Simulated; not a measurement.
## Single-point calculation of CH$_{3}$BSi$_{2}$

System: CH$_{3}$BSi$_{2}$.
Method: RHF-CCSD(T), frozen core/def2-TZVPP.

The geometry was changed on purpose from one at this level: PBE0-D4/def2-TZVP.

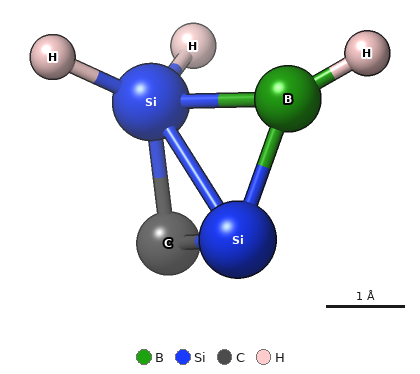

Fig. 1: The structure (ball-and-stick view, seen at a tilt). Bond lengths as drawn: B–H 1.19 Å, B–Si 1.93 to 2.04 Å, C–Si 1.76 to 1.89 Å, H–Si 1.48 to 1.49 Å and Si–Si 2.37 Å.

The input
```yaml
crystal:
  periodic: [false, false, false]
  atoms:
    - {symbol: B, position_ang: [-0.321695, -0.212484, -1.232621]}
    - {symbol: Si, position_ang: [-0.116265, -1.772866, -0.107286]}
    - {symbol: C, position_ang: [-0.322174, -1.028222, 1.477362]}
    - {symbol: Si, position_ang: [0.452045, 0.428611, 0.546895]}
    - {symbol: H, position_ang: [-0.996316, 0.164183, -2.132932]}
    - {symbol: H, position_ang: [-0.542607, 1.531782, 0.699515]}
    - {symbol: H, position_ang: [1.847011, 0.888995, 0.749069]}
basis:
  gaussian: {orbitals: def2-TZVPP}
correlation: {method: ccsd_t}
```

Hardware: 2 threads of Arm Neoverse V1, 23 GiB of memory available, shared host.

Command:
```bash
dft run in.yaml --threads 2 --pin off --events-out ev --progress --plain --max-ram 4352MiB
```

What the program printed
```
Functional definition: HF
  name "HF"
  cite "Fock, Z. Phys. 61, 126 (1930) doi:10.1007/BF01340294"
  parent pbe
  exchange = exact_x
  correlation = 0
1108 factors; integrals over basis functions are off by at most 8.7e-4 eV
mean field evaluation 1: about -17464.3129 eV, gradient 3.3e1 eV
mean field evaluation 2: about -17464.7020 eV, gradient 3.4e1 eV
mean field evaluation 4: about -17468.5108 eV, gradient 6.0e0 eV
mean field evaluation 8: about -17468.8606 eV, gradient 1.6e0 eV
mean field evaluation 16: about -17468.9538 eV, gradient 2.1e-6 eV
mean field evaluation 32: about -17449.6242 eV, gradient 3.7e1 eV
mean field evaluation 64: about -17449.4874 eV, gradient 5.9e1 eV
mean field evaluation 96: about -17463.4931 eV, gradient 1.4e1 eV
mean field -17468.95382090 eV, -641.9722120358 hartree, gradient 3.5e-6 eV, S^2 0.000000; 4 other end points of the search recorded, 0 dependent functions left out; unrestricted orbitals would lower it
12 core orbitals not correlated: weight in the atoms' cores, before any rotation towards them, 1.000 or more for the frozen orbitals, at most 0.000 for the correlated occupied ones
reference -17468.95382090 eV, -641.9722120358 hartree; 9, 9 occupied and 167, 167 virtual orbitals, 1108 factors
second order -13.06422235 eV of doubles, -0.00000000 eV of singles
cycle   1  -13.33955594 eV  change   -2.8e-1 eV  update   1.7e-1
cycle   2  -13.93920911 eV  change   -6.0e-1 eV  update   6.1e-2
cycle   3  -14.14647082 eV  change   -2.1e-1 eV  update   5.0e-2
cycle   4  -14.15891754 eV  change   -1.2e-2 eV  update   2.6e-2
cycle   5  -14.15868605 eV  change    2.3e-4 eV  update   1.7e-2
cycle   6  -14.16696429 eV  change   -8.3e-3 eV  update   7.3e-3
cycle   7  -14.16901273 eV  change   -2.0e-3 eV  update   3.8e-3
cycle   8  -14.17032253 eV  change   -1.3e-3 eV  update   2.0e-3
cycle   9  -14.17130319 eV  change   -9.8e-4 eV  update   1.2e-3
cycle  10  -14.17051708 eV  change    7.9e-4 eV  update   7.2e-4
cycle  11  -14.17059499 eV  change   -7.8e-5 eV  update   3.9e-4
cycle  12  -14.17078539 eV  change   -1.9e-4 eV  update   1.9e-4
cycle  13  -14.17089960 eV  change   -1.1e-4 eV  update   9.3e-5
cycle  14  -14.17097504 eV  change   -7.5e-5 eV  update   5.8e-5
cycle  15  -14.17093225 eV  change    4.3e-5 eV  update   3.7e-5
cycle  16  -14.17091867 eV  change    1.4e-5 eV  update   2.1e-5
```

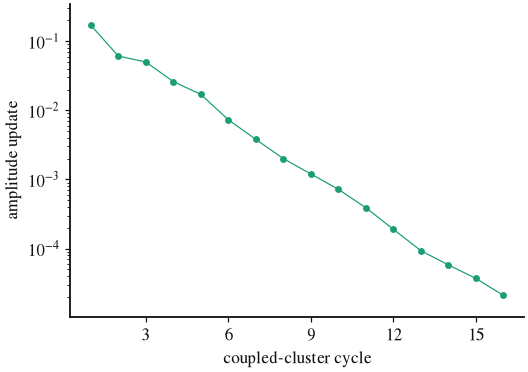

Fig. 2: Convergence of the coupled-cluster equations: amplitude update against the coupled-cluster cycle. The residual falls at every step.

```
perturbative correction -1.02871336 eV, -0.0378045186 hartree
Total energy: -17484.15345293 eV, -642.5307882102 hartree
```

Results in brief

- outcome: converged
- total energy: −17484.1535 eV
- mean-field energy: −17468.9538 eV
- CCSD correlation: −14.1709 eV
- (T) correction: −1.0287 eV
- T1 diagnostic: 0.051
- SCF solution under orbital rotations: stable within restricted orbitals
- wall time: 43 s (CPU time 84 s)
- peak memory: 1.8 GiB
